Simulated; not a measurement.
# CH₂N radical: one molecule under many settings

Aim: run CH₂N radical under a spread of inputs, and see what each costs and gives.

Computed with an electronic-structure code, Gaussian basis. Level: the settings change from run to run.

**1. The relaxed structure**

An earlier PBE0-D4 in a triple-zeta def2 set relaxation fixed the geometry.

SMILES `C=[N]`, 4 atoms, charge 0, spin multiplicity 2.

Atoms are counted from 1 here; the program's logs count them from 0.

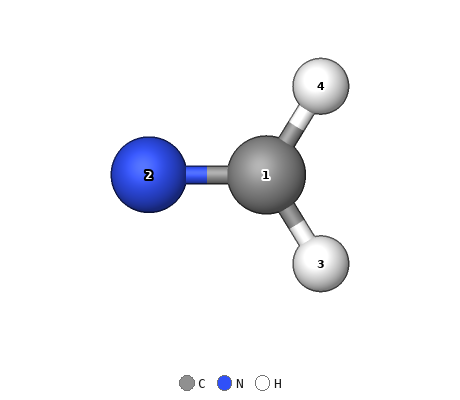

The structure; carbon grey, nitrogen blue, hydrogen white; atoms are numbered from 1 in the order of the file.

Coordinates:

```xyz
4
CH2N
C    -0.01362   -0.01101   -0.01443
N     0.72862    0.58899    0.77212
H    -0.87157    0.48746   -0.48602
H     0.15657   -1.06544   -0.27166
```

**2. HSE06/STO-3G**

Set apart from the defaults: relativity set to none.

Input file in.yaml:

```yaml
crystal:
  periodic: [false, false, false]
  atoms:
    - {symbol: C, position_ang: [-0.013617, -0.011008, -0.014432]}
    - {symbol: N, position_ang: [0.728623, 0.588987, 0.772118]}
    - {symbol: H, position_ang: [-0.871571, 0.487458, -0.486025]}
    - {symbol: H, position_ang: [0.156575, -1.065438, -0.271662]}
basis:
  gaussian: {orbitals: STO-3G}
magnetization: {spin_polarized: true, initial_magnetization: 1}
hamiltonian: {xc: {name: HSE06}, pseudopotentials: {relativity: none}}
output: {forces: true}
```

On the command line:

```
$ dft run in.yaml --threads 2 --pin off --events-out ev --progress --plain --max-ram 20480MiB --backend cpu
```

The log of the run:

```text
Functional definition: HSE06
  name "HSE06"
  cite "Heyd, Scuseria & Ernzerhof, J. Chem. Phys. 118, 8207 (2003) doi:10.1063/1.1564060"
  cite "Krukau, Vydrov, Izmaylov & Scuseria, J. Chem. Phys. 125, 224106 (2006) doi:10.1063/1.2404663"
  cite "Heyd & Scuseria, J. Chem. Phys. 120, 7274 (2004) doi:10.1063/1.1668634"
  cite "Ernzerhof & Perdew, J. Chem. Phys. 109, 3313 (1998) doi:10.1063/1.476928"
  cite "Perdew, Burke & Ernzerhof, Phys. Rev. Lett. 77, 3865 (1996) doi:10.1103/PhysRevLett.77.3865"
  parent pbe
  parameter a = 0.25
  parameter omega = 0.11/bohr
  # The whole range is PBE's own exchange, as in plane waves. The composition of these papers is wPBEh.
  exchange = pbe_x - a*pbe_x_sr(omega) + a*exact_x_sr(omega)
  correlation = pbe_c
160 factors; integrals over basis functions are off by at most 2.3e-5 eV
31 factors; integrals over basis functions are off by at most 2.0e-7 eV
mean field evaluation 1: about -2520.3004 eV, gradient 1.3e1 eV
mean field evaluation 2: about -2518.1858 eV, gradient 2.4e1 eV
mean field evaluation 4: about -2521.4631 eV, gradient 3.4e-1 eV
mean field evaluation 8: about -2521.4371 eV, gradient 8.3e-3 eV
mean field -2521.43707516 eV, -92.6611034208 hartree, gradient 8.0e-5 eV, S^2 0.765162; 0 other end points of the search recorded, 0 dependent functions left out
the calculation of the forces begins
reference -2521.43708777 eV, -92.6611038841 hartree; 8, 7 occupied and 4, 5 virtual orbitals, 160 factors
Total energy: -2521.43708777 eV, -92.6611038841 hartree
Atom 0 at    -0.013617    -0.011008    -0.014432 Å, force    -2.739061    -2.214154    -2.902583 eV/Å
Atom 1 at     0.728623     0.588987     0.772118 Å, force     3.202960     2.589152     3.394176 eV/Å
Atom 2 at    -0.871571     0.487458    -0.486025 Å, force    -0.354613    -0.002229    -0.271371 eV/Å
Atom 3 at     0.156575    -1.065438    -0.271662 Å, force    -0.109286    -0.372769    -0.220222 eV/Å
Dipole moment:    -0.230026    -0.185944    -0.243758 e Å
```

Wall time 0.46 s (2 threads of AMD EPYC 7R13, shared host).

Largest force 5.337 eV/Å, dipole 1.84 D, ⟨S²⟩ 0.765.

**3. PBE0/def2-TZVPD**

This run has D4 dispersion.

Edit in.yaml of step 2 so:

```diff
@@ -8,5 +8,5 @@
 basis:
-  gaussian: {orbitals: STO-3G}
+  gaussian: {orbitals: def2-TZVPD}
 magnetization: {spin_polarized: true, initial_magnetization: 1}
-hamiltonian: {xc: {name: HSE06}, pseudopotentials: {relativity: none}}
+hamiltonian: {xc: {name: PBE0}, dispersion: d4}
 output: {forces: true}
```

The command is unchanged.

The log of the run:

```text
Functional definition: PBE0
  name "PBE0"
  cite "Adamo & Barone, J. Chem. Phys. 110, 6158 (1999) doi:10.1063/1.478522"
  cite "Perdew, Burke & Ernzerhof, Phys. Rev. Lett. 77, 3865 (1996) doi:10.1103/PhysRevLett.77.3865"
  parent pbe
  parameter a = 0.25
  parameter kappa = 0.804
  parameter beta = 0.06672455060314922
  exchange = (1 - a)*pbe_x(kappa = kappa, mu = beta*pi^2/3) + a*exact_x
  correlation = pbe_c(beta = beta)
455 factors; their error is unknown
mean field evaluation 1: about -2552.5929 eV, gradient 2.4e1 eV
mean field evaluation 2: about -2552.2554 eV, gradient 2.5e1 eV
mean field evaluation 4: about -2555.2377 eV, gradient 1.7e0 eV
mean field evaluation 8: about -2555.2553 eV, gradient 6.1e-2 eV
mean field evaluation 16: about -2555.2539 eV, gradient 2.3e-5 eV
mean field -2555.25387830 eV, -93.9038480142 hartree, gradient 2.3e-5 eV, S^2 0.762445; 0 other end points of the search recorded, 0 dependent functions left out
the calculation of the forces begins
reference -2555.25390395 eV, -93.9038489570 hartree; 8, 7 occupied and 84, 85 virtual orbitals, 455 factors
Total energy: -2555.27558025 eV, -93.9046455462 hartree
Atom 0 at    -0.013617    -0.011008    -0.014432 Å, force    -0.002654    -0.002145    -0.002812 eV/Å
Atom 1 at     0.728623     0.588987     0.772118 Å, force    -0.002797    -0.002261    -0.002963 eV/Å
Atom 2 at    -0.871571     0.487458    -0.486025 Å, force     0.000707     0.005250     0.002467 eV/Å
Atom 3 at     0.156575    -1.065438    -0.271662 Å, force     0.004743    -0.000845     0.003309 eV/Å
Dipole moment:    -0.311100    -0.251482    -0.329673 e Å
```

Wall time 1 s (2 threads of AMD EPYC 7R13, shared host).

Largest force 0.006 eV/Å, dipole 2.49 D, ⟨S²⟩ 0.762.

**4. PBE0/def2-SVP**

Set apart from the defaults: finite nuclei.

Edit in.yaml of step 3 so:

```diff
@@ -8,5 +8,4 @@
 basis:
-  gaussian: {orbitals: def2-TZVPD}
+  gaussian: {orbitals: def2-SVP, nuclear_model: gaussian}
 magnetization: {spin_polarized: true, initial_magnetization: 1}
-hamiltonian: {xc: {name: PBE0}, dispersion: d4}
-output: {forces: true}
+hamiltonian: {xc: {name: PBE0}}
```

The command is unchanged.

The log of the run:

```text
Functional definition: PBE0
  name "PBE0"
  cite "Adamo & Barone, J. Chem. Phys. 110, 6158 (1999) doi:10.1063/1.478522"
  cite "Perdew, Burke & Ernzerhof, Phys. Rev. Lett. 77, 3865 (1996) doi:10.1103/PhysRevLett.77.3865"
  parent pbe
  parameter a = 0.25
  parameter kappa = 0.804
  parameter beta = 0.06672455060314922
  exchange = (1 - a)*pbe_x(kappa = kappa, mu = beta*pi^2/3) + a*exact_x
  correlation = pbe_c(beta = beta)
390 factors; integrals over basis functions are off by at most 1.7e-3 eV
mean field evaluation 1: about -2550.4503 eV, gradient 1.8e1 eV
mean field evaluation 2: about -2550.5442 eV, gradient 1.9e1 eV
mean field evaluation 4: about -2552.2780 eV, gradient 1.1e0 eV
mean field evaluation 8: about -2552.2875 eV, gradient 4.7e-2 eV
mean field evaluation 16: about -2552.2876 eV, gradient 2.1e-5 eV
mean field -2552.28760112 eV, -93.7948393383 hartree, gradient 2.1e-5 eV, S^2 0.762704; 0 other end points of the search recorded, 0 dependent functions left out
reference -2552.28761635 eV, -93.7948398982 hartree; 8, 7 occupied and 30, 31 virtual orbitals, 390 factors
Total energy: -2552.28761635 eV, -93.7948398982 hartree
```

Wall time 0.5 s (2 threads of AMD EPYC 7R13, shared host).

⟨S²⟩ 0.763.

**5. PBE/cc-pVDZ**

Edit in.yaml of step 4 so:

```diff
@@ -8,4 +8,5 @@
 basis:
-  gaussian: {orbitals: def2-SVP, nuclear_model: gaussian}
+  gaussian: {orbitals: cc-pVDZ}
 magnetization: {spin_polarized: true, initial_magnetization: 1}
-hamiltonian: {xc: {name: PBE0}}
+hamiltonian: {xc: {name: PBE}}
+output: {forces: true}
```

Same command.

The log of the run:

```text
Functional definition: PBE
  name "PBE"
  cite "Perdew, Burke & Ernzerhof, Phys. Rev. Lett. 77, 3865 (1996) doi:10.1103/PhysRevLett.77.3865"
  parent pbe
  parameter kappa = 0.804
  parameter beta = 0.06672455060314922
  exchange = pbe_x(kappa = kappa, mu = beta*pi^2/3)
  correlation = pbe_c(beta = beta)
494 factors; their error is unknown
mean field evaluation 1: about -2551.3795 eV, gradient 2.3e1 eV
mean field evaluation 2: about -2550.1394 eV, gradient 2.8e1 eV
mean field evaluation 4: about -2554.2149 eV, gradient 1.6e0 eV
mean field evaluation 8: about -2554.2108 eV, gradient 2.5e-2 eV
mean field evaluation 16: about -2554.2108 eV, gradient 3.2e-5 eV
mean field -2554.21077874 eV, -93.8655148124 hartree, gradient 3.2e-5 eV, S^2 0.756643; 0 other end points of the search recorded, 0 dependent functions left out
the calculation of the forces begins
reference -2554.21079634 eV, -93.8655154591 hartree; 8, 7 occupied and 30, 31 virtual orbitals, 494 factors
Total energy: -2554.21079634 eV, -93.8655154591 hartree
Atom 0 at    -0.013617    -0.011008    -0.014432 Å, force    -0.369420    -0.298625    -0.391475 eV/Å
Atom 1 at     0.728623     0.588987     0.772118 Å, force     0.886620     0.716710     0.939551 eV/Å
Atom 2 at    -0.871571     0.487458    -0.486025 Å, force    -0.544659     0.223018    -0.333680 eV/Å
Atom 3 at     0.156575    -1.065438    -0.271662 Å, force     0.027459    -0.641102    -0.214397 eV/Å
Dipole moment:    -0.274888    -0.222209    -0.291299 e Å
```

Wall time 0.56 s (2 threads of AMD EPYC 7R13, shared host).

Largest force 1.477 eV/Å, dipole 2.20 D, ⟨S²⟩ 0.757.

**6. B97/6-31G**

Options: a point charge of 0.50 e beside it, the search for lower states set to full.

Edit in.yaml of step 5 so:

```diff
@@ -8,5 +8,5 @@
 basis:
-  gaussian: {orbitals: cc-pVDZ}
+  gaussian: {orbitals: 6-31G, point_charges: [{charge: 0.50, position_ang: [3.813, -0.481, 0.095]}]}
 magnetization: {spin_polarized: true, initial_magnetization: 1}
-hamiltonian: {xc: {name: PBE}}
-output: {forces: true}
+hamiltonian: {xc: {name: B97}}
+scf: {lower_state_search: full}
```

Same command.

The log of the run:

```text
Functional definition: B97
  name "B97"
  cite "Becke, J. Chem. Phys. 107, 8554 (1997) doi:10.1063/1.475007"
  parameter cx = 0.1943
  parameter cx0 = 0.8094
  parameter cx1 = 0.5073
  parameter cx2 = 0.7481
  parameter css0 = 0.1737
  parameter css1 = 2.3487
  parameter css2 = -2.4868
  parameter cos0 = 0.9454
  parameter cos1 = 0.7471
  parameter cos2 = -4.5961
  exchange = spin_sum(e_x_unif_s*poly(b97_u_x, cx0, cx1, cx2)) + cx*exact_x
  correlation = spin_sum(e_c_pw_same_spin*poly(b97_u_same, css0, css1, css2))
      + integral(e_c_pw_opposite_spin*poly(b97_u_opposite, cos0, cos1, cos2))
323 factors; integrals over basis functions are off by at most 2.6e-4 eV
mean field evaluation 1: about -2553.5825 eV, gradient 2.1e1 eV
mean field evaluation 2: about -2553.5785 eV, gradient 2.1e1 eV
mean field evaluation 4: about -2555.5339 eV, gradient 7.3e0 eV
mean field evaluation 8: about -2555.7900 eV, gradient 8.2e-2 eV
mean field evaluation 16: about -2509.5606 eV, gradient 6.6e1 eV
mean field evaluation 32: about -2555.7902 eV, gradient 2.5e-5 eV
mean field evaluation 64: about -2555.7902 eV, gradient 6.2e-5 eV
mean field -2555.79019880 eV, -93.9235574292 hartree, gradient 7.9e-5 eV, S^2 0.761080; 3 other end points of the search recorded, 0 dependent functions left out
reference -2555.79020944 eV, -93.9235578201 hartree; 8, 7 occupied and 14, 15 virtual orbitals, 323 factors
Total energy: -2555.79020944 eV, -93.9235578201 hartree
```

Wall time 1.4 s (2 threads of AMD EPYC 7R13, shared host).

⟨S²⟩ 0.761.

[end of part 1 of 2]
